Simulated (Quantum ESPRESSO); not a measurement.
Run report: TiTe$_{2}$, workfunction calculation (part 1 of 2)

- system: TiTe$_{2}$ (slab, 6 atoms in the cell)
- method: Kohn-Sham DFT of a periodic cell, PBE, PseudoDojo 0.4.1 SR PBE standard, no spin polarisation (Quantum ESPRESSO 7.5)

The structure derives from an entry of the Crystallography Open Database.

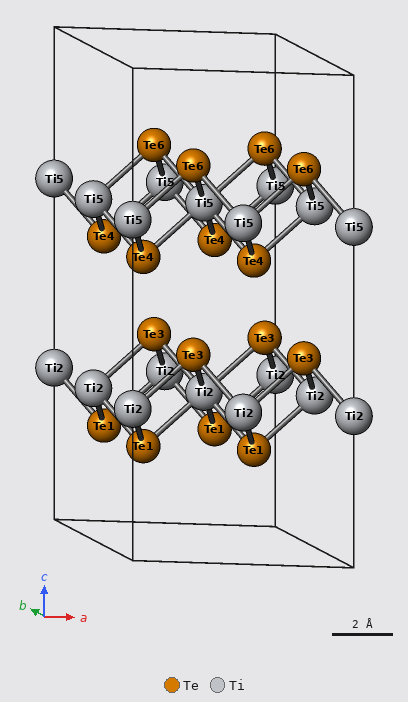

*The input geometry (ball-and-stick view of the 2 × 2 repeat of the cell, with the vacuum cut short, seen slightly off an axis; atoms are numbered from 1 in the order of the input). An atom can appear more than once, as a periodic image.*

Near neighbours in the periodic cell (some may lie outside the picture): Te has 3 Ti at 2.77 Å; Ti has 6 Te at 2.77 Å.

## Input file
```
&CONTROL
  calculation = 'scf'
  prefix = 'pwscf'
  outdir = './tmp'
  pseudo_dir = './pseudo'
  tprnfor = .true.
  disk_io = 'low'
/
&SYSTEM
  ibrav = 0
  celldm(1) = 8
  nat = 6
  ntyp = 2
  ecutwfc = 84
  nbnd = 57
  occupations = 'smearing'
  smearing = 'fd'
  degauss = 0.00367493
/
&ELECTRONS
  conv_thr = 6d-09
  electron_maxstep = 150
  mixing_beta = 0.3
  mixing_mode = 'local-TF'
/
ATOMIC_SPECIES
Te   127.6000 Te.upf
Ti    47.8670 Ti.upf
CELL_PARAMETERS alat
  0.8921871562586  -0.0000000000000   0.0000000000000
 -0.4460935781248   0.7726567422475   0.0000000000000
  0.0000000000000   0.0000000000000   5.8849257599093
ATOMIC_POSITIONS crystal
Te     0.3333333333    0.6666666666    0.3010434310
Ti     0.0000000000    0.0000000000    0.3695879857
Te     0.6666666667    0.3333333334    0.4381325404
Te     0.3333333333    0.6666666666    0.5618674596
Ti     0.0000000000    0.0000000000    0.6304120143
Te     0.6666666667    0.3333333334    0.6989565690
K_POINTS automatic
8 8 1 0 0 0
```

## File pp_density.in
```
&INPUTPP
  prefix = 'pwscf'
  outdir = './tmp'
  filplot = 'density.dat'
  plot_num = 0
/
&PLOT
  nfile = 1
  filepp(1) = 'density.dat'
  iflag = 3
  output_format = 6
  fileout = 'density.cube'
/
```

## File pp_potential.in
```
&INPUTPP
  prefix = 'pwscf'
  outdir = './tmp'
  filplot = 'potential.dat'
  plot_num = 11
/
&PLOT
  nfile = 1
  filepp(1) = 'potential.dat'
  iflag = 3
  output_format = 6
  fileout = 'potential.cube'
/
```

## File pp_elf.in
```
&INPUTPP
  prefix = 'pwscf'
  outdir = './tmp'
  filplot = 'elf.dat'
  plot_num = 8
/
&PLOT
  nfile = 1
  filepp(1) = 'elf.dat'
  iflag = 3
  output_format = 6
  fileout = 'elf.cube'
/
```

Command:
```bash
OMP_NUM_THREADS=1 pw.x -in pw.in > pw.out
OMP_NUM_THREADS=1 pp.x -in pp_density.in > pp_density.out
OMP_NUM_THREADS=1 pp.x -in pp_potential.in > pp_potential.out
OMP_NUM_THREADS=1 pp.x -in pp_elf.in > pp_elf.out
```

## What the program printed
```
This program is part of the open-source Quantum ESPRESSO suite
     for quantum simulation of materials; please cite
         "P. Giannozzi et al., J. Phys.:Condens. Matter 21 395502 (2009);
         "P. Giannozzi et al., J. Phys.:Condens. Matter 29 465901 (2017);
         "P. Giannozzi et al., J. Chem. Phys. 152 154105 (2020);
          URL
     in publications or presentations arising from this work. More details at

     Message from routine setup:
     using ibrav=0 with symmetry is DISCOURAGED, use correct ibrav instead

     G-vector sticks info
     --------------------
     sticks:   dense  smooth     PW     G-vecs:    dense   smooth      PW
     Sum        1177    1177    337               215795   215795   31981

     Using Slab Decomposition

     bravais-lattice index     =            0
     lattice parameter (alat)  =       8.0000  a.u.
     unit-cell volume          =    2077.0814 (a.u.)^3
     number of atoms/cell      =            6
     number of atomic types    =            2
     number of electrons       =        88.00
     number of Kohn-Sham states=           57
     kinetic-energy cutoff     =      84.0000  Ry
     charge density cutoff     =     336.0000  Ry
     scf convergence threshold =      6.0E-09
     mixing beta               =       0.3000
     number of iterations used =            8  local-TF  mixing
     Exchange-correlation= PBE
                           (   1   4   3   4   0   0   0)

     celldm(1)=   8.000000  celldm(2)=   0.000000  celldm(3)=   0.000000
     celldm(4)=   0.000000  celldm(5)=   0.000000  celldm(6)=   0.000000

     crystal axes: (cart. coord. in units of alat)
               a(1) = (   0.892187  -0.000000   0.000000 )
               a(2) = (  -0.446094   0.772657   0.000000 )
               a(3) = (   0.000000   0.000000   5.884926 )

     reciprocal axes: (cart. coord. in units 2 pi/alat)
               b(1) = (  1.120841  0.647118 -0.000000 )
               b(2) = (  0.000000  1.294236 -0.000000 )
               b(3) = ( -0.000000 -0.000000  0.169926 )

     PseudoPot. # 1 for Te read from file:
     Te.upf
     Pseudo is Norm-conserving + core correction, Zval = 16.0
     Generated using ONCVPSP code by D. R. Hamann
     Using radial grid of 1294 points,  6 beta functions with:
                l(1) =   0
                l(2) =   0
                l(3) =   1
                l(4) =   1
                l(5) =   2
                l(6) =   2

     PseudoPot. # 2 for Ti read from file:
     Ti.upf
     Pseudo is Norm-conserving + core correction, Zval = 12.0
     Generated using ONCVPSP code by D. R. Hamann
     Using radial grid of 1586 points,  6 beta functions with:
                l(1) =   0
                l(2) =   0
                l(3) =   1
                l(4) =   1
                l(5) =   2
                l(6) =   2

     atomic species   valence    mass     pseudopotential
     Te               16.00   127.60000     Te( 1.00)
     Ti               12.00    47.86700     Ti( 1.00)

     12 Sym. Ops., with inversion, found

   Cartesian axes

     site n.     atom                  positions (alat units)
         1        Te     tau(   1) = (   0.0000000   0.5151045   1.7716182  )
         2        Ti     tau(   2) = (   0.0000000   0.0000000   2.1749979  )
         3        Te     tau(   3) = (   0.4460936   0.2575522   2.5783775  )
         4        Te     tau(   4) = (   0.0000000   0.5151045   3.3065483  )
         5        Ti     tau(   5) = (   0.0000000   0.0000000   3.7099279  )
         6        Te     tau(   6) = (   0.4460936   0.2575522   4.1133075  )

     number of k points=    10  Fermi-Dirac smearing, width (Ry)=  0.0037
                       cart. coord. in units 2pi/alat
        k(    1) = (   0.0000000   0.0000000   0.0000000), wk =   0.0312500
        k(    2) = (   0.0000000   0.1617795   0.0000000), wk =   0.1875000
        k(    3) = (   0.0000000   0.3235589   0.0000000), wk =   0.1875000
        k(    4) = (   0.0000000   0.4853384   0.0000000), wk =   0.1875000
        k(    5) = (   0.0000000  -0.6471179   0.0000000), wk =   0.0937500
        k(    6) = (   0.1401051   0.2426692   0.0000000), wk =   0.1875000
        k(    7) = (   0.1401051   0.4044487   0.0000000), wk =   0.3750000
        k(    8) = (   0.1401051   0.5662282   0.0000000), wk =   0.3750000
        k(    9) = (   0.2802103   0.4853384   0.0000000), wk =   0.1875000
        k(   10) = (   0.2802103   0.6471179   0.0000000), wk =   0.1875000

     Dense  grid:   215795 G-vectors     FFT dimensions: (  45,  45, 288)

     Initial potential from superposition of free atoms

     starting charge      87.9960, renormalised to      88.0000

     negative rho (up, down):  4.367E-05 0.000E+00
     Starting wfcs are   56 randomized atomic wfcs +    1 random wfcs

     Self-consistent Calculation

     iteration #  1     ecut=    84.00 Ry     beta= 0.30
     Davidson diagonalization with overlap
     ethr =  1.00E-02,  avg # of iterations =  5.0

     Threshold (ethr) on eigenvalues was too large:
     Diagonalizing with lowered threshold

     Davidson diagonalization with overlap
     ethr =  1.69E-04,  avg # of iterations =  6.2

     total energy              =   -1076.61763777 Ry
     estimated scf accuracy    <       0.16972122 Ry

     iteration #  2     ecut=    84.00 Ry     beta= 0.30
     Davidson diagonalization with overlap
     ethr =  1.93E-04,  avg # of iterations =  1.1

     negative rho (up, down):  1.681E-06 0.000E+00

     total energy              =   -1076.57358524 Ry
     estimated scf accuracy    <       0.11764235 Ry

     iteration #  3     ecut=    84.00 Ry     beta= 0.30
     Davidson diagonalization with overlap
     ethr =  1.34E-04,  avg # of iterations =  4.8

     total energy              =   -1076.59386923 Ry
     estimated scf accuracy    <       0.00965249 Ry

     iteration #  4     ecut=    84.00 Ry     beta= 0.30
     Davidson diagonalization with overlap
     ethr =  1.10E-05,  avg # of iterations =  5.3

     total energy              =   -1076.59464456 Ry
     estimated scf accuracy    <       0.00586676 Ry

     iteration #  5     ecut=    84.00 Ry     beta= 0.30
     Davidson diagonalization with overlap
     ethr =  6.67E-06,  avg # of iterations =  2.1

     total energy              =   -1076.59373603 Ry
     estimated scf accuracy    <       0.00310196 Ry

     iteration #  6     ecut=    84.00 Ry     beta= 0.30
     Davidson diagonalization with overlap
     ethr =  3.52E-06,  avg # of iterations =  6.2

     total energy              =   -1076.59383927 Ry
     estimated scf accuracy    <       0.00123373 Ry

     iteration #  7     ecut=    84.00 Ry     beta= 0.30
     Davidson diagonalization with overlap
     ethr =  1.40E-06,  avg # of iterations =  1.0

     negative rho (up, down):  2.014E-06 0.000E+00

     total energy              =   -1076.59371483 Ry
     estimated scf accuracy    <       0.00094628 Ry

     iteration #  8     ecut=    84.00 Ry     beta= 0.30
     Davidson diagonalization with overlap
     ethr =  1.08E-06,  avg # of iterations =  6.0

     negative rho (up, down):  9.063E-06 0.000E+00

     total energy              =   -1076.59376796 Ry
     estimated scf accuracy    <       0.00019781 Ry

     iteration #  9     ecut=    84.00 Ry     beta= 0.30
     Davidson diagonalization with overlap
     ethr =  2.25E-07,  avg # of iterations =  2.1

     negative rho (up, down):  4.920E-04 0.000E+00

     total energy              =   -1076.59386864 Ry
     estimated scf accuracy    <       0.00011226 Ry

     iteration # 10     ecut=    84.00 Ry     beta= 0.30
     Davidson diagonalization with overlap
     ethr =  1.28E-07,  avg # of iterations =  4.1

     negative rho (up, down):  9.152E-06 0.000E+00

     total energy              =   -1076.59388090 Ry
     estimated scf accuracy    <       0.00001684 Ry

     iteration # 11     ecut=    84.00 Ry     beta= 0.30
     Davidson diagonalization with overlap
     ethr =  1.91E-08,  avg # of iterations =  3.0

     negative rho (up, down):  5.328E-05 0.000E+00

     total energy              =   -1076.59390881 Ry
     estimated scf accuracy    <       0.00000677 Ry

     iteration # 12     ecut=    84.00 Ry     beta= 0.30
     Davidson diagonalization with overlap
     ethr =  7.69E-09,  avg # of iterations =  4.5

     total energy              =   -1076.59390916 Ry
     estimated scf accuracy    <       0.00000054 Ry

     iteration # 13     ecut=    84.00 Ry     beta= 0.30
     Davidson diagonalization with overlap
     ethr =  6.09E-10,  avg # of iterations =  2.1

     negative rho (up, down):  6.999E-06 0.000E+00

     total energy              =   -1076.59391006 Ry
     estimated scf accuracy    <       0.00000014 Ry

     iteration # 14     ecut=    84.00 Ry     beta= 0.30
     Davidson diagonalization with overlap
     ethr =  1.64E-10,  avg # of iterations =  2.2

     negative rho (up, down):  1.790E-05 0.000E+00

     total energy              =   -1076.59391012 Ry
     estimated scf accuracy    <          7.4E-09 Ry

     iteration # 15     ecut=    84.00 Ry     beta= 0.30
     Davidson diagonalization with overlap
     ethr =  8.46E-12,  avg # of iterations =  2.7

     End of self-consistent calculation

          k = 0.0000 0.0000 0.0000 ( 27113 PWs)   bands (ev):

   -54.4145 -54.4145 -33.4381 -33.4381 -33.4368 -33.4368 -33.4110 -33.4110
   -33.4096 -33.4096 -33.3985 -33.3975 -33.3066 -33.3066 -33.3066 -33.3066
   -33.2646 -33.2646 -33.2646 -33.2646 -33.2455 -33.2455 -30.6603 -30.6603
   -30.6603 -30.6603 -30.6403 -30.6403  -9.1576  -8.8488  -8.2235  -7.8978
    -1.6789  -0.6956   1.2194   1.4736   1.4736   1.5104   1.5104   2.6357
     3.4904   3.4904   3.4963   3.4963   3.5795   4.0117   4.0117   4.0645
     4.1752   4.1752   6.3352   6.3352   6.5440   6.5440   7.4115   7.6112
     8.5078

          k = 0.0000 0.1618 0.0000 ( 27058 PWs)   bands (ev):

   -54.4141 -54.4141 -33.4381 -33.4369 -33.4369 -33.4355 -33.4116 -33.4113
   -33.4101 -33.4096 -33.3977 -33.3968 -33.3067 -33.3067 -33.3052 -33.3052
   -33.2651 -33.2651 -33.2648 -33.2648 -33.2448 -33.2448 -30.6673 -30.6673
   -30.6616 -30.6616 -30.6374 -30.6374  -8.9897  -8.6834  -8.1082  -7.8024
    -1.4894  -0.5374   0.6510   1.0208   1.4831   1.5408   1.8780   2.3357
     2.5164   2.8011   2.9879   3.0758   3.4895   3.6252   4.2134   4.3292
     4.4575   4.5968   5.6578   5.7782   6.1123   6.3716   7.6758   7.8479
     8.8162

          k = 0.0000 0.3236 0.0000 ( 27092 PWs)   bands (ev):
```

The Quantum ESPRESSO run behind this took 7 min on one thread of Arm Neoverse V2. The host was shared with other jobs, which can slow a run.
